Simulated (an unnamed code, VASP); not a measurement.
**CeZn3P3: VASP beside the unnamed code**

Wanted: the spread between two codes on one cell, functional and k mesh.

Method: plane waves, with VASP 6.6.1 beside it; single point at PBE, DFT+U, in the unnamed code.

In doubt: a part-filled 4f shell, where there is one, can sit in one of many states, so energies may not be the lowest and differences between runs may mislead; derivatives with an open 4f shell can jump between states, which bears on forces and vibrations.

## 1. Starting point

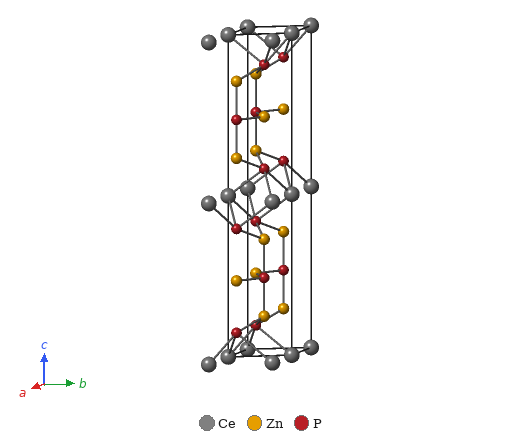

The cell as given, slightly off an axis (cerium grey, zinc orange, phosphorus red). 2×1×1 cells are drawn. Bonds to atoms that aren't drawn are left out. Some periodic images of atoms are drawn too.

## 2. The unnamed code: single point, PBE, DFT+U

The unnamed code runs on its default PAW (the set named soft_2) files.

With cell and atoms fixed, the geometry can't cause a difference; cores, projectors, grids and the points listed under the comparison can.

Contents of input.yaml:

```yaml
crystal:
  lattice:
    - [4.0276323718, 0.0, 0.0]
    - [-2.0138161859, 3.4880319511, 0.0]
    - [0.0, 0.0, 20.05542942]
  atoms:
    - { symbol: Ce, position: [0.0, 0.0, 0.5], spin: 1.0 }
    - { symbol: Ce, position: [0.0, 0.0, 0.0], spin: 1.0 }
    - { symbol: Zn, position: [0.66666667, 0.33333333, 0.25] }
    - { symbol: Zn, position: [0.33333333, 0.66666667, 0.75] }
    - { symbol: Zn, position: [0.66666667, 0.33333333, 0.63061205] }
    - { symbol: Zn, position: [0.33333333, 0.66666667, 0.36938795] }
    - { symbol: Zn, position: [0.33333333, 0.66666667, 0.13061205] }
    - { symbol: Zn, position: [0.66666667, 0.33333333, 0.86938795] }
    - { symbol: P, position: [0.66666667, 0.33333333, 0.08854047] }
    - { symbol: P, position: [0.33333333, 0.66666667, 0.91145953] }
    - { symbol: P, position: [0.33333333, 0.66666667, 0.58854047] }
    - { symbol: P, position: [0.66666667, 0.33333333, 0.41145953] }
    - { symbol: P, position: [0.66666667, 0.33333333, 0.75] }
    - { symbol: P, position: [0.33333333, 0.66666667, 0.25] }
hamiltonian:
  xc: pbe
  pseudopotentials: { kind: paw }
  hubbard: { sites: [{ species: Ce, l: f, u_eff: 6.0 }] }
magnetization:
  spin_polarized: true
kpoints:
  mp_grid: { grid: [10, 10, 2] }
scf:
  occupations: { method: fermi_dirac, width: 0.05 }
  n_extra_bands: 10
output:
  forces: true
  stress: true
  eigenvalues: true
  write_density: true
  write_potential: true
  elf: true
  volumetric_format: npy
```

The run is started by

```bash
$ dft run input.yaml --threads 4 --pin off --max-ram 9216MiB --backend cpu --events-out ev --progress --plain --runs-dir out
```

Numbers of over 12 decimals in the logs are rounded to 6 here.

What it wrote:

```text
Warning: the band count 73 (scf.n_extra_bands) hosts the net moment |M| = 2.0000 μB (N_el = 126) but caps the reachable moment at 2·n_bands − N_el = 20.0000 μB, below the 78 bands that the automatic rule leaves for it — a moment growing past the seed, or the majority channel's smearing tail, pins there with fewer empty majority states than that count leaves; raise or omit scf.n_extra_bands unless the cap is intended
Ce: projections on atomic orbitals take those of the free atom [Kr 4d10] 4f1 5s2 5p6 5d1 6s2, of charge +0.00 (hamiltonian.pseudopotentials.projection_atoms); the dataset's partial waves leave at most 1.4e-5 of an orbital's norm unspanned inside its sphere
Zn: projections on atomic orbitals take those of the free atom [Ar] 3d10 4s2, of charge +0.00 (hamiltonian.pseudopotentials.projection_atoms); the dataset's partial waves leave at most 6.8e-7 of an orbital's norm unspanned inside its sphere
P: projections on atomic orbitals take those of the free atom [Ne] 3s2 3p3, of charge +0.00 (hamiltonian.pseudopotentials.projection_atoms); the dataset's partial waves leave at most 1.0e-7 of an orbital's norm unspanned inside its sphere
scf.n_extra_bands = 10 over 63 filled bands (N_el = 126.0): the run solves 73 bands
Engine: dft, aarch64-unknown-linux-gnu
Pseudopotentials: kind: paw
Pseudopotential: Ce, paw, valence charge 12, recommended cutoff 420 eV (normal), Ce.paw
Pseudopotential: Zn, paw, valence charge 12, recommended cutoff 420 eV (normal), Zn.paw
Pseudopotential: P, paw, valence charge 5, recommended cutoff 420 eV (normal), P.paw
Functional definition: PBE
  parameter kappa = 0.804
  parameter beta = 0.066725
  exchange = pbe_x(kappa = kappa, mu = beta*pi^2/3)
  correlation = pbe_c(beta = beta)
Crystal: 14 atoms, lattice volume = 281.749 Å³
Basis set: ecut = 420 eV, 5527 PW (Γ), exchange–correlation on 54×54×270 points (8 copies of the dense FFT grid, shifted against one another)
Bands: 95, of which v1, the nominal top of the filled ones, is band 63 counted from 1 (62 counted from 0)
Symmetry: 24 space group operations
Space group: P63/mmc (ITA 194), of the structure as read, at distance tolerance 6.6e-5 Å
Magnetic group: BNS 194.263 (UNI 1493), of the structure as read, at distance tolerance 6.6e-5 Å
k-points: 28 of 200
Non-local potential: Ce, projectors of the file, l = 0: 3, l = 1: 2, l = 2: 2, l = 3: 3
Non-local potential: Zn, projectors of the file, l = 0: 2, l = 1: 2, l = 2: 3, l = 3: 1
Non-local potential: P, projectors of the file, l = 0: 2, l = 1: 2, l = 2: 2
PAW form: soft (Blöchl's): semilocal exchange-correlation on the pseudo side does not see the compensation charge
PAW one-centre angular grid: Ce, 590 points (default); XC on 64 Gauss nodes
PAW one-centre angular grid: Zn, 590 points (default); XC on 64 Gauss nodes
PAW one-centre angular grid: P, 110 points (default); XC on 64 Gauss nodes
Initial density: superposition of atomic densities (chi_scale 0.1, normalization cell, long waves kept (reshape's long-wave potential 0.57 eV rms))
Initial wavefunctions: pseudopotential atomic-orbital guess
Functional: x = pbe(κ = 0.804, μ = 0.219515), c = pbe(β = 0.066725)
SCF iter   1: F=—  HF=-37611.938244 eV  |F-HF|=—  |Δ(HF+E_count)|=         —  Δρ=5.53e-2 (↑2.69e-2 ↓5.53e-2)  dr2=3.06e1  dr2_m=1.06e0  M=2.081 μB ∫|m|=2.130 μB  β_m=0.30  ethr=3.10e-3  ⟨swp⟩=6.4  Hψ=24564  notcnv=0  defer=270
preconditioner: auto → Kerker (q_TF=auto, 2.386 Å⁻¹)  [metal: Δε(μ)=0.006 eV  Ē_g=9.832 eV  σ=0.050 eV  W_gap=0.03  n_scr=68 (ndim 8)  ℏωp=24.4 eV  f_vac=0.001  D(μ)=4.10/eV (n_scr^D=10)]
spin=Collinear: Kerker preconditioning applied to the charge; magnetization (m = ρ↑ − ρ↓) channel mixes plain (no charge-response kernel on spin).
SCF iter   2: F=—  HF=-37609.188807 eV  |F-HF|=—  |Δ(HF+E_count)|=    2.75e0  Δρ=3.92e-2 (↑1.87e-2 ↓3.92e-2)  dr2=1.55e1  dr2_m=5.61e-1  M=2.077 μB ∫|m|=2.136 μB  β_m=0.57  ethr=3.10e-3  ⟨swp⟩=3.5  Hψ=11418  notcnv=0  defer=1
SCF iter   3: F=—  HF=-37607.136622 eV  |F-HF|=—  |Δ(HF+E_count)|=    2.05e0  Δρ=1.18e-2 (↑1.12e-2 ↓1.18e-2)  dr2=4.00e0  dr2_m=1.10e-2  M=2.065 μB ∫|m|=2.144 μB  β_m=0.49  ethr=3.10e-3  ⟨swp⟩=3.9  Hψ=12715  notcnv=0  defer=2
SCF iter   4: F=—  HF=-37606.484798 eV  |F-HF|=—  |Δ(HF+E_count)|=   6.52e-1  Δρ=4.95e-3 (↑3.52e-3 ↓4.95e-3)  dr2=9.00e-1  dr2_m=4.92e-3  M=2.041 μB ∫|m|=2.127 μB  β_m=0.74  ethr=3.10e-3  ⟨swp⟩=2.7  Hψ=10319  notcnv=0
SCF iter   5: F=—  HF=-37606.374636 eV  |F-HF|=—  |Δ(HF+E_count)|=   1.10e-1  Δρ=2.45e-3 (↑1.73e-3 ↓2.45e-3)  dr2=2.13e-1  dr2_m=1.10e-3  M=2.021 μB ∫|m|=2.106 μB  β_m=0.83  ethr=7.14e-4  ⟨swp⟩=3.2  Hψ=7979  notcnv=0  defer=2
SCF iter   6: F=—  HF=-37606.374865 eV  |F-HF|=—  |Δ(HF+E_count)|=   2.29e-4  Δρ=1.57e-3 (↑1.57e-3 ↓1.54e-3)  dr2=6.15e-2  dr2_m=2.79e-5  M=2.012 μB ∫|m|=2.104 μB  β_m=0.74  ethr=1.69e-4  ⟨swp⟩=3.2  Hψ=9156  notcnv=0
SCF iter   7: F=—  HF=-37606.376865 eV  |F-HF|=—  |Δ(HF+E_count)|=   2.00e-3  Δρ=9.67e-4 (↑9.65e-4 ↓9.67e-4)  dr2=3.32e-2  dr2_m=2.51e-5  M=2.012 μB ∫|m|=2.111 μB  β_m=0.64  ethr=4.88e-5  ⟨swp⟩=2.1  Hψ=10672  notcnv=0
[...]
spin=Collinear: Resta preconditioning applied to the charge; magnetization (m = ρ↑ − ρ↓) channel mixes plain (no charge-response kernel on spin).
SCF iter   3: F=—  HF=-37606.324896 eV  |F-HF|=—  |Δ(HF+E_count)|=   1.38e-1  Δρ=6.41e-3 (↑6.41e-3 ↓2.72e-3)  dr2=5.65e-2  dr2_m=4.20e-2  M=1.995 μB ∫|m|=2.173 μB  β_m=0.66  ethr=7.94e-7  ⟨swp⟩=5.0  Hψ=12743  notcnv=0  defer=62
SCF iter   4: F=—  HF=-37606.453550 eV  |F-HF|=—  |Δ(HF+E_count)|=   1.29e-1  Δρ=1.34e-3 (↑1.28e-3 ↓1.34e-3)  dr2=1.10e-2  dr2_m=3.26e-4  M=2.010 μB ∫|m|=2.204 μB  β_m=0.54  ethr=7.94e-7  ⟨swp⟩=5.6  Hψ=13664  notcnv=0  defer=76
SCF iter   5: F=—  HF=-37606.447264 eV  |F-HF|=—  |Δ(HF+E_count)|=   6.29e-3  Δρ=3.73e-4 (↑3.73e-4 ↓3.00e-4)  dr2=1.27e-3  dr2_m=1.68e-4  M=2.011 μB ∫|m|=2.208 μB  β_m=0.62  ethr=7.94e-7  ⟨swp⟩=3.1  Hψ=8747  notcnv=0  defer=104
SCF iter   6: F=—  HF=-37606.447282 eV  |F-HF|=—  |Δ(HF+E_count)|=   1.80e-5  Δρ=1.53e-4 (↑1.53e-4 ↓1.22e-4)  dr2=1.71e-4  dr2_m=3.87e-5  M=2.011 μB ∫|m|=2.215 μB  β_m=0.81  ethr=7.94e-7  ⟨swp⟩=2.4  Hψ=7512  notcnv=0  defer=103
SCF iter   7: F=—  HF=-37606.447325 eV  |F-HF|=—  |Δ(HF+E_count)|=   4.37e-5  Δρ=5.90e-5 (↑5.90e-5 ↓4.97e-5)  dr2=5.90e-5  dr2_m=5.43e-6  M=2.011 μB ∫|m|=2.220 μB  β_m=0.91  ethr=1.36e-7  ⟨swp⟩=2.1  Hψ=7380  notcnv=0  defer=103
SCF iter   8: F=—  HF=-37606.447330 eV  |F-HF|=—  |Δ(HF+E_count)|=   4.70e-6  Δρ=4.35e-5 (↑4.35e-5 ↓3.61e-5)  dr2=2.57e-5  dr2_m=2.76e-6  M=2.011 μB ∫|m|=2.220 μB  β_m=0.95  ethr=4.69e-8  ⟨swp⟩=2.3  Hψ=5730  notcnv=0  defer=103
SCF iter   9: F=—  HF=-37606.447339 eV  |F-HF|=—  |Δ(HF+E_count)|=   9.03e-6  Δρ=4.22e-5 (↑3.64e-5 ↓4.22e-5)  dr2=1.34e-5  dr2_m=1.12e-6  M=2.011 μB ∫|m|=2.220 μB  β_m=0.75  ethr=2.04e-8  ⟨swp⟩=2.4  Hψ=6995  notcnv=0  defer=103
SCF iter  10: F=—  HF=-37606.447339 eV  |F-HF|=—  |Δ(HF+E_count)|=   3.68e-7  Δρ=1.16e-5 (↑1.16e-5 ↓9.29e-6)  dr2=7.12e-7  dr2_m=1.15e-7  M=2.011 μB ∫|m|=2.220 μB  β_m=0.87  ethr=1.06e-8  ⟨swp⟩=2.8  Hψ=7802  notcnv=0  defer=103
SCF iter  11: F=—  HF=-37606.447341 eV  |F-HF|=—  |Δ(HF+E_count)|=   1.28e-6  Δρ=3.70e-6 (↑3.70e-6 ↓2.82e-6)  dr2=6.66e-8  dr2_m=1.02e-8  M=2.010 μB ∫|m|=2.220 μB  β_m=0.94  ethr=7.94e-11  ⟨swp⟩=24.2  Hψ=46101  notcnv=0
SCF iter  12: F=-37606.447341 eV  HF=-37606.447341 eV  |F-HF|=9.42e-9  |Δ(HF+E_count)|=   4.06e-7  Δρ=1.49e-6 (↑1.49e-6 ↓9.27e-7)  dr2=1.78e-8  dr2_m=1.28e-9  M=2.011 μB ∫|m|=2.220 μB  ethr=5.28e-11  ⟨swp⟩=14.4  Hψ=37336  notcnv=0
SCF 1 converged in 12 iterations: F = -37606.447341 eV  dr2 = 1.78e-8
  Residual-converged pass: ⟨swp⟩=1.2  Hψ=4321  notcnv=0  max |occ|·‖R‖ = 7.1e-9 eV (tolerance 1.0e-8 eV)  dr2=1.78e-8  dr2_m=1.28e-9  dr2_onsite=2.29e-8  max |Δocc| = 4.2e-12
  greatest PAW one-centre occupation: 0.984 electrons in one spin orbital (limit 2), on the Zn atom at site 3 (counted from 0), in its partial waves of l = 2
SCF converged after 22 iterations (10 of them in the search for the orbital order of the open f shells)
Magnetization: 2.0105 μB (64.0053 up, 61.9947 down)
Absolute magnetization: 2.1834 μB (∫|ρ↑−ρ↓|, with the PAW one-centre terms)
Spin contamination: 0.0086 ħ² per cell (⟨S²⟩ above its minimum at these occupations)
Per-site moments (μB) at R_I (Å): [(0.979755, 1.206902), (0.979755, 1.206902), (-0.000297293, 0.959209), (-0.000297293, 0.959209), (-0.00173034, 0.987680), (-0.00173034, 0.987680), (-0.00173034, 0.987680), (-0.00173034, 0.987680), (-0.00818201, 1.020403), (-0.00818201, 1.020403), (-0.00818201, 1.020403), (-0.00818201, 1.020403), (-0.00237721, 0.959209), (-0.00237721, 0.959209)]
Free energy (F): -37606.447341 eV
Harris-Foulkes:  -37606.447341 eV  (|F-HF|=9.42e-9)
Internal energy: -37606.443869 eV  (E = F + TS)
E sigma→0 (E₀):  -37606.445605 eV
Entropy (-TS):   -0.003472 eV (-0.248 meV/atom)
Fermi energy:    9.195707 eV
--- Per-component energies (eV) ---
  E_band       = 140.668804
  E_kinetic    = 1946.617302
  E_local      = -12447.452838  (includes V_loc(G=0)·N_el)
  E_nonlocal   = 3800.339628
  E_hartree    = 5179.986496
  E_xc         = -1640.959981
  E_vxc        = -1174.822841  (∫ρ·V_xc dr)
  E_hubbard    = 0.670780  (on-site DFT+U / exact-exchange correction)
  E_vhub       = -5.288969  (the Hubbard potential's part of the band-sum identity)
  E_paw        = -25332.461456  (= ΣΔE_a)
  E_vpaw       = -2338.696658  (= ΣTr[D̂ρ^β])
  E_aug_tail   = -0.002099  (compensation charges beyond the density's cutoff)
  E_ewald      = -9113.181700
  E_smearing   = -0.003472  (= −TS)
  E_closure    = 0.000000  (closes the sum)
  Σ components = -37606.447341   (vs F -37606.447341, Δ=0.00e0)
--- Forces (eV/Å), atoms counted from 1 ---
  atom   1  Ce     0.00000000     0.00000000    -0.00000000
  atom   2  Ce     0.00000000    -0.00000000     0.00000000
  atom   3  Zn     0.00000000     0.00000000     0.00000000
  atom   4  Zn     0.00000000    -0.00000000    -0.00000000
  atom   5  Zn    -0.00000000     0.00000000    -0.08391019
  atom   6  Zn    -0.00000000    -0.00000000     0.08391019
  atom   7  Zn    -0.00000000    -0.00000000    -0.08391019
  atom   8  Zn    -0.00000000     0.00000000     0.08391019
  atom   9  P     -0.00000000     0.00000000     0.12464783
  atom  10  P     -0.00000000    -0.00000000    -0.12464783
  atom  11  P     -0.00000000    -0.00000000     0.12464783
  atom  12  P     -0.00000000     0.00000000    -0.12464783
  atom  13  P     -0.00000000     0.00000000     0.00000000
  atom  14  P     -0.00000000    -0.00000000    -0.00000000
  max |Σ_I F_I| component: 2.41e-16 eV/Å
--- Stress (GPa, compression-positive) ---
        2.268376       0.000000      -0.000000
       -0.000000       2.268376      -0.000000
       -0.000000      -0.000000       1.849948
  P = ⅓ Tr σ = 2.1289 GPa (21.289 kbar)
--- Band table (eV; the first three rows and the last of 56) ---
  k-point 0 ↑: bands = [... 59 lower, 8.7879, 8.9216, 8.9216, 9.1713, 9.1713, 10.1594, 10.3822, 10.5120, ... 6 higher]
  k-point 1 ↑: bands = [... 59 lower, 8.2726, 9.0577, 9.0577, 9.0577, 9.0577, 10.2328, 10.2328, 10.5629, ... 6 higher]
  k-point 2 ↑: bands = [... 59 lower, 8.3486, 8.4495, 8.7618, 8.7806, 9.0087, 10.2830, 10.2985, 10.4994, ... 6 higher]
  k-point 27 ↓: bands = [... 59 lower, 6.9993, 7.4755, 7.4755, 10.6218, 10.6218, 11.3629, 11.3629, 11.5933, ... 6 higher]
Occupation matrices written to <dir>
```

The job ended after 1.9 min (4 threads of Arm Neoverse V2, shared host; peak memory 1.8 GiB; 7.2 min of CPU time).

The column dr2 measures how far the density is from self-consistency, as an energy; F and HF (Harris–Foulkes) agree once it is small.

The run ends at a pressure of 2.13 GPa, with forces up to 0.12 eV/Å.

(Continued in part 2 of 2.)

[Lines on the potential files, build, host, timing and source positions are cut from VASP's logs without a mark.]

[Logs are printed without paths, hosts, clocks, repeated set-up lines and the standing remarks that a program may print on its own settings, such as how far it seeks lower states.]

[Hosts, paths, dates, database ids (printed as entryN), source tags and the programs' standing remarks are cut or masked in the printed files.]
